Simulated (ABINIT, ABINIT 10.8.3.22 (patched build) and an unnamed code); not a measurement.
## Li2HN (R3m): one GW calculation in two programs

At matched settings, how closely do two programs agree for Li2HN (R3m)?

Program: ABINIT 10.8.3.22 (patched build) and the unnamed code. Level of theory: PBEsol and many-body steps on it, plane waves. Results are calculated unless marked as measured.

## (1) The structure

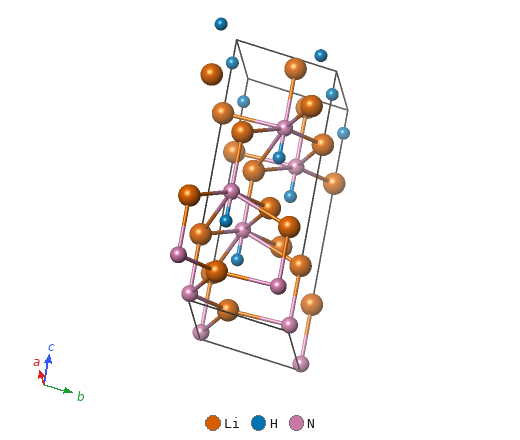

The cell as given, from a free direction (lithium orange, hydrogen blue, nitrogen pink). 2×1×1 cells are drawn. This picture shows the conventional cell, with its axes. Bonds to atoms that aren't drawn are left out. Some periodic images of atoms are drawn too.

The cell and positions are those that the Materials Project relaxed with its own functionals (PBE, PBE+U or r2SCAN), kept fixed.

## (2) Empty states on the mesh, 4×4×4 mesh, 91 bands

This step: ABINIT 10.8.3.22 (patched build); DFT, PBEsol, plane waves, norm-conserving pseudopotentials.

The sums over transitions need many empty states on a uniform mesh; this step solves for them.

Input file run.abi:

```
acell 3*1.0 Angstrom
rprim 
  1.801550854310 1.040125870694 3.032341226900
  -1.801550854310 1.040125870694 3.032341226900
  0.000000000000 -2.080251741389 3.032341226900
ntypat 3
znucl 3 1 7
natom 4
typat 1 1 2 3
xred 
  0.282210000000 0.282210000000 0.282210000000
  0.747246000000 0.747246000000 0.747246000000
  0.088517000000 0.088517000000 0.088517000000
  0.975026000000 0.975026000000 0.975026000000
pp_dirpath "pseudos"
pseudos "Li.upf, H.upf, N.upf"
ecut 36
ngkpt 4 4 4
nshiftk 1
shiftk 0 0 0
kptopt 1
chksymbreak 0
iscf -2
irdden 1
istwfk *1
nband 91
nbdbuf 8
tolwfr 1e-09
nstep 60
prtvol 0
indata_prefix "in"
outdata_prefix "out"
tmpdata_prefix "tmp"
```

Started as:

```
$ abinit run.abi > log
```

Numbers of over 12 decimals in the logs are rounded to 6 here.

What it wrote:

```text
.Version 10.8.3.22 of ABINIT. v10.8.2 released Aug 2026.

 Symmetries : space group R3 m (#160); Bravais hR (rhombohedral)
[... echo of the input left out ...]
== DATASET  1 ==================================================================
-   mpi_nproc: 1, omp_nthreads: -1 (-1 if OMP is not activated)

--- !DatasetInfo
iteration_state: {dtset: 1, }
dimensions: {natom: 4, nkpt: 13, mband: 91, nsppol: 1, nspinor: 1, nspden: 1, mpw: 2393, }
cutoff_energies: {ecut:  36.0, pawecutdg:  -1.0, }
[...]
3.38784    3.46328    3.47474    3.47474    3.55878    3.55878    3.56822    3.60286
   3.60286    3.61822    3.61822    3.66678    3.68075    3.68075    3.72990    3.72993
   3.73372    3.75151    3.77851
 prteigrs : prtvol=0 or 1, do not print more k-points.

== END DATASET(S) ==============================================================
================================================================================

 -outvars: echo values of variables after computation  --------
            nband          91
             nkpt          13
          spgroup         160
 [... the other variables as echoed above ...]

 Calculation completed.
```

The job ended after 52 s (1 MPI rank of Intel Xeon Platinum 8559C (Emerald Rapids), shared host; peak memory 0.1 GiB).

This step gave:

| Item | Value |
| --- | --- |
| gap | 2.408 eV |
| k of the valence top | 0, 0, 0 |
| k of the conduction bottom | 0, 0, 0 |
| least direct gap | 2.408 eV |
| k points computed | 13 |
| lowest point of the top converged band, above the valence top | 89.4855 eV |

On this mesh the gap is 2.408 eV.

The density comes from a self-consistent run that is not shown.

## (3) Screening, 4×4×4 mesh, 37 bands, screening to 114.3 eV

The RPA dielectric matrix is built and inverted for each q.

This step: RPA screening on PBEsol, plane waves, norm-conserving pseudopotentials.

Edit run.abi of step 2 so:

```diff
@@ -22,10 +22,11 @@
 chksymbreak 0
-iscf -2
-irdden 1
 istwfk *1
-nband 91
-nbdbuf 8
-tolwfr 1e-09
-nstep 60
-prtvol 0
+occopt 1
+irdwfk 1
+optdriver 3
+nband 37
+ecuteps 4.2
+inclvkb 2
+awtr 1
+symchi 1
 indata_prefix "in"
```

Started as:

```
$ abinit run.abi > log
```

What it wrote:

```text
.Version 10.8.3.22 of ABINIT. v10.8.2 released Aug 2026.

 Symmetries : space group R3 m (#160); Bravais hR (rhombohedral)
[... echo of the input left out ...]
== DATASET  1 ==================================================================
-   mpi_nproc: 1, omp_nthreads: -1 (-1 if OMP is not activated)

--- !DatasetInfo
iteration_state: {dtset: 1, }
dimensions: {natom: 4, nkpt: 13, mband: 37, nsppol: 1, nspinor: 1, nspden: 1, mpw: 2393, }
cutoff_energies: {ecut:  36.0, pawecutdg:  -1.0, }
electrons: {nelect:   1.20000000E+01, charge:   0.00000000E+00, occopt:   1.00000000E+00, tsmear:   1.00000000E-02, }

 SCREENING: Calculation of the susceptibility and dielectric matrices

 Based on a program developped by R.W. Godby, V. Olevano, G. Onida, and L. Reining.
 Incorporated in ABINIT by V. Olevano, G.-M. Rignanese, and M. Torrent.
.Using double precision arithmetic ; gwpc =  8

[... cell and pseudopotentials left out ...]
--------------------------------------------------------------------------------

 ==== K-mesh for the wavefunctions ====
 Number of points in the irreducible wedge :    13
[... list of points left out ...]
 Together with  6 symmetry operations and time-reversal symmetry
 yields    64 points in the full Brillouin Zone.

 ==== Q-mesh for the screening function ====
 Number of points in the irreducible wedge :    13
[... list of points left out ...]
 Together with  6 symmetry operations and time-reversal symmetry
 yields    64 points in the full Brillouin Zone.

 setmesh: FFT mesh size selected  =    25x   25x   25
          total number of points  =        15625

 vcoul_init : cutoff-mode = AUXILIARY_FUNCTION
 q-points for optical limit:   1
     1)      0.000010    0.000020    0.000030

- screening: taking advantage of time-reversal symmetry
- Maximum band index for partially occupied states nbvw = 6
- Remaining bands to be divided among processors   nbcw = 31
- Number of bands treated by each node ~31

 Number of electrons calculated from density =   12.0000; Expected =   12.0000
 average of density, n =  0.052158
 r_s =    1.6603
 omega_plasma =   22.0301 [eV]

 calculating chi0 at frequencies [eV] :
  1    0.000000E+00    0.000000E+00
  2    0.000000E+00    2.203013E+01

--------------------------------------------------------------------------------
  q-point number  1        q = ( 0.000000, 0.000000, 0.000000) [r.l.u.]
--------------------------------------------------------------------------------
[... chi0 elements left out ...]
 For q-point:  0.000010 0.000020 0.000030
  dielectric constant =   3.6342
  dielectric constant without local fields =   4.1518

  Average fulfillment of the sum rule on Im[epsilon] for q-point    1 :     50.84  [%]
[... wings left out ...]
  q-point number  2        q = ( 0.250000, 0.000000, 0.000000) [r.l.u.]
--------------------------------------------------------------------------------
[... chi0 elements left out ...]
  Average fulfillment of the sum rule on Im[epsilon] for q-point    2 :     68.56  [%]

 [... 11 further q-points ...]
```

Run time: 16 s. Hardware: 1 MPI rank; peak memory 0.2 GiB.

This step gave:

```yaml
eps_infinity_with_local_fields_on_this_mesh_along_the_program_s_q_direction: 3.634
the_same_without_local_fields: 4.152
plasma_frequency: 22.03 eV
plane_waves_in_the_screening_matrix: 101
```

Local fields lower ε∞ by 12 %. On a Γ-centred mesh this coarse the value itself is usually too large, while a short band sum pulls it down.

## (4) ABINIT, norm-conserving, Godby-Needs plasmon pole

The self-energy is evaluated for the states that the input lists, and the levels follow from it, in one-shot runs by the linearised quasiparticle equation.

This step: G0W0 on PBEsol, plane waves, norm-conserving pseudopotentials.

Edit run.abi of step 3 so:

```diff
@@ -25,8 +25,15 @@
 irdwfk 1
-optdriver 3
+optdriver 4
 nband 37
+gwcalctyp 0
+ecutsigx 36
+symsigma 1
+nkptgw 1
+kptgw 
+  0.0000000000 0.0000000000 0.0000000000
+bdgw 
+  5 8
 ecuteps 4.2
-inclvkb 2
-awtr 1
-symchi 1
+irdscr 1
+ppmodel 1
 indata_prefix "in"
```

Started as:

```
$ abinit run.abi > log
```

What it wrote:

```text
.Version 10.8.3.22 of ABINIT. v10.8.2 released Aug 2026.

 Symmetries : space group R3 m (#160); Bravais hR (rhombohedral)
[... echo of the input left out ...]
== DATASET  1 ==================================================================
-   mpi_nproc: 1, omp_nthreads: -1 (-1 if OMP is not activated)

--- !DatasetInfo
iteration_state: {dtset: 1, }
dimensions: {natom: 4, nkpt: 13, mband: 37, nsppol: 1, nspinor: 1, nspden: 1, mpw: 2393, }
cutoff_energies: {ecut:  36.0, pawecutdg:  -1.0, }
electrons: {nelect:   1.20000000E+01, charge:   0.00000000E+00, occopt:   1.00000000E+00, tsmear:   1.00000000E-02, }

 SIGMA: Calculation of the GW corrections

 Based on a program developped by R.W. Godby, V. Olevano, G. Onida, and L. Reining.
 Incorporated in ABINIT by V. Olevano, G.-M. Rignanese, and M. Torrent.
.Using double precision arithmetic ; gwpc =  8

[... cell and pseudopotentials left out ...]
--------------------------------------------------------------------------------

 ==== K-mesh for the wavefunctions ====
 Number of points in the irreducible wedge :    13
[... list of points left out ...]
 Together with  6 symmetry operations and time-reversal symmetry
 yields    64 points in the full Brillouin Zone.

 ==== Q-mesh for screening function ====
 Number of points in the irreducible wedge :    13
[... list of points left out ...]
 Together with  6 symmetry operations and time-reversal symmetry
 yields    64 points in the full Brillouin Zone.

 vcoul_init : cutoff-mode = AUXILIARY_FUNCTION
 q-points for optical limit:   1
     1)      0.000010    0.000020    0.000030
 setmesh: FFT mesh size selected  =    40x   40x   40
          total number of points  =        64000

 Number of electrons calculated from density =   12.0000; Expected =   12.0000
 average of density, n =  0.052158
 r_s =    1.6603
 omega_plasma =   22.0301 [eV]

 === KS Band Gaps ===
  >>>> For spin  1
   Minimum direct gap =   2.4084 [eV], located at k-point      :   0.0000  0.0000  0.0000
   Fundamental gap    =   2.4084 [eV], Top of valence bands at :   0.0000  0.0000  0.0000
                                       Bottom of conduction at :   0.0000  0.0000  0.0000
 SIGMA fundamental parameters:
 PLASMON POLE MODEL  1
 number of plane-waves for SigmaX                 2373
 number of plane-waves for SigmaC and W            101
 number of plane-waves for wavefunctions          2373
 number of bands                                    37
 number of independent spin polarizations            1
 number of spinorial components                      1
 number of k-points in IBZ                          13
 number of q-points in IBZ                          13
 number of symmetry operations                       6
 number of k-points in BZ                           64
 number of q-points in BZ                           64
 number of frequencies for dSigma/dE                 9
 frequency step for dSigma/dE [eV]                0.25
 number of omega for Sigma on real axis              0
 max omega for Sigma on real axis  [eV]           0.00
 zcut for avoiding poles [eV]                     0.10

 EPSILON^-1 parameters (SCR file):
 dimension of the eps^-1 matrix on file            101
 dimension of the eps^-1 matrix used               101
 number of plane-waves for wavefunctions          2373
 number of bands                                    37
 number of q-points in IBZ                          13
 number of frequencies                               2
 number of real frequencies                          1
 number of imag frequencies                          1

 matrix elements of self-energy operator (all in [eV])

 Perturbative Calculation

--- !SelfEnergy_ee
iteration_state: {dtset: 1, }
kpoint     : [   0.000,    0.000,    0.000, ]
spin       : 1
KS_gap     :    2.408
QP_gap     :    3.936
Delta_QP_KS:    1.528
data: !SigmaeeData |
     Band     E0 <VxcDFT>   SigX SigC(E0)      Z dSigC/dE  Sig(E)    E-E0       E
        5   1.344 -15.942 -19.982   3.322   0.772  -0.296 -16.495  -0.554   0.791
        6   1.344 -15.942 -19.982   3.322   0.772  -0.296 -16.495  -0.554   0.791
        7   3.753 -10.253  -5.816  -3.247   0.819  -0.221  -9.279   0.974   4.727
        8   8.129  -9.332  -4.079  -3.695   0.824  -0.213  -8.048   1.284   9.412

== END DATASET(S) ==============================================================
================================================================================

 -outvars: echo values of variables after computation  --------
           etotal      0.0000000000E+00
            nband          37
             nkpt          13
          spgroup         160
 [... the other variables as echoed above ...]

 Calculation completed.
```

Wall time 2.7 s (1 MPI rank); peak memory 0.2 GiB.

Numbers from this step:

```
G0W0 gap on the points computed              : 3.936 eV
starting gap on the mesh                     : 2.408 eV
k of the valence top                         : 0, 0, 0
k of the conduction bottom                   : 0, 0, 0
Z at the valence top                         : 0.772
Z at the conduction bottom                   : 0.819
least direct G0W0 gap on the computed points : 3.936 eV
```

The gap on the mesh goes from 2.41 eV to 3.94 eV, a correction of +1.53 eV.

## (5) Screening, 4×4×4 mesh, 37 bands, screening to 114.3 eV

This step: RPA screening on PBEsol, plane waves, norm-conserving pseudopotentials.

Edit run.abi of step 4 so:

```diff
@@ -25,15 +25,14 @@
 irdwfk 1
-optdriver 4
+optdriver 3
 nband 37
-gwcalctyp 0
-ecutsigx 36
-symsigma 1
-nkptgw 1
-kptgw 
-  0.0000000000 0.0000000000 0.0000000000
-bdgw 
-  5 8
 ecuteps 4.2
-irdscr 1
-ppmodel 1
+inclvkb 2
+awtr 1
+symchi 1
+gwcalctyp 2
+nfreqre 16
+freqremax 40 eV
+nfreqim 8
+spmeth 1
+nomegasf 120
 indata_prefix "in"
```

Started as:

```
$ abinit run.abi > log
```

What it wrote:

```text
.Version 10.8.3.22 of ABINIT. v10.8.2 released Aug 2026.

 Symmetries : space group R3 m (#160); Bravais hR (rhombohedral)
[... echo of the input left out ...]
== DATASET  1 ==================================================================
-   mpi_nproc: 1, omp_nthreads: -1 (-1 if OMP is not activated)

--- !DatasetInfo
iteration_state: {dtset: 1, }
dimensions: {natom: 4, nkpt: 13, mband: 37, nsppol: 1, nspinor: 1, nspden: 1, mpw: 2393, }
cutoff_energies: {ecut:  36.0, pawecutdg:  -1.0, }
electrons: {nelect:   1.20000000E+01, charge:   0.00000000E+00, occopt:   1.00000000E+00, tsmear:   1.00000000E-02, }

 SCREENING: Calculation of the susceptibility and dielectric matrices

 Based on a program developped by R.W. Godby, V. Olevano, G. Onida, and L. Reining.
 Incorporated in ABINIT by V. Olevano, G.-M. Rignanese, and M. Torrent.
.Using double precision arithmetic ; gwpc =  8

[... cell and pseudopotentials left out ...]
--------------------------------------------------------------------------------

 ==== K-mesh for the wavefunctions ====
 Number of points in the irreducible wedge :    13
[... list of points left out ...]
 Together with  6 symmetry operations and time-reversal symmetry
 yields    64 points in the full Brillouin Zone.

 ==== Q-mesh for the screening function ====
 Number of points in the irreducible wedge :    13
[... list of points left out ...]
 Together with  6 symmetry operations and time-reversal symmetry
 yields    64 points in the full Brillouin Zone.

 setmesh: FFT mesh size selected  =    25x   25x   25
          total number of points  =        15625

 vcoul_init : cutoff-mode = AUXILIARY_FUNCTION
 q-points for optical limit:   1
     1)      0.000010    0.000020    0.000030

- screening: taking advantage of time-reversal symmetry
- Maximum band index for partially occupied states nbvw = 6
- Remaining bands to be divided among processors   nbcw = 31
- Number of bands treated by each node ~31

 Number of electrons calculated from density =   12.0000; Expected =   12.0000
 average of density, n =  0.052158
 r_s =    1.6603
 omega_plasma =   22.0301 [eV]

 calculating chi0 at frequencies [eV] :
  1    0.000000E+00    0.000000E+00
  2    2.666667E+00    0.000000E+00
  3    5.333333E+00    0.000000E+00
[...]
23    0.000000E+00    5.610691E+01
 24    0.000000E+00    7.899913E+01

--------------------------------------------------------------------------------
  q-point number  1        q = ( 0.000000, 0.000000, 0.000000) [r.l.u.]
--------------------------------------------------------------------------------
[... chi0 elements left out ...]
  [... further frequencies ...]

 No. of calculated frequencies >  15, stop printing
 For q-point:  0.000010 0.000020 0.000030
  dielectric constant =   3.6499
  dielectric constant without local fields =   4.1714

  Average fulfillment of the sum rule on Im[epsilon] for q-point    1 :     50.84  [%]
[... wings left out ...]
  q-point number  2        q = ( 0.250000, 0.000000, 0.000000) [r.l.u.]
--------------------------------------------------------------------------------
[... chi0 elements left out ...]
  [... further frequencies ...]

 No. of calculated frequencies >  15, stop printing
  Average fulfillment of the sum rule on Im[epsilon] for q-point    2 :     68.57  [%]

 [... 11 further q-points ...]
```

Run time: 19 s. Hardware: 1 MPI rank; peak memory 0.22 GiB.

Numbers from this step:

```yaml
eps_infinity_with_local_fields_on_this_mesh_along_the_program_s_q_direction: 3.650
the_same_without_local_fields: 4.171
plasma_frequency: 22.03 eV
plane_waves_in_the_screening_matrix: 101
```

(Part 1 of 2 ends here.)

[Paths, hosts, dates, memory and timing lines, banners, echoed tables and standing remarks are left out of the program output.]

[Logs are printed without paths, hosts, clocks, repeated set-up lines and the standing remarks that a program may print on its own settings, such as how far it seeks lower states.]

[Runs of the session that timed out or met a known fault of the program may be left out.]

[Hosts, paths, dates, database ids (printed as entryN), source tags and the programs' standing remarks are cut or masked in the printed files.]

[G0W0 gaps are taken among the corrected bands and points alone; a level outside them can change the order at an edge.]

[Where the unnamed code stands beside ABINIT at settings called matched, ABINIT's density can come from a denser mesh and the files from another edition; pairs whose starting gaps differed by over 0.03 eV were left out, so agreement reads better than it is.]
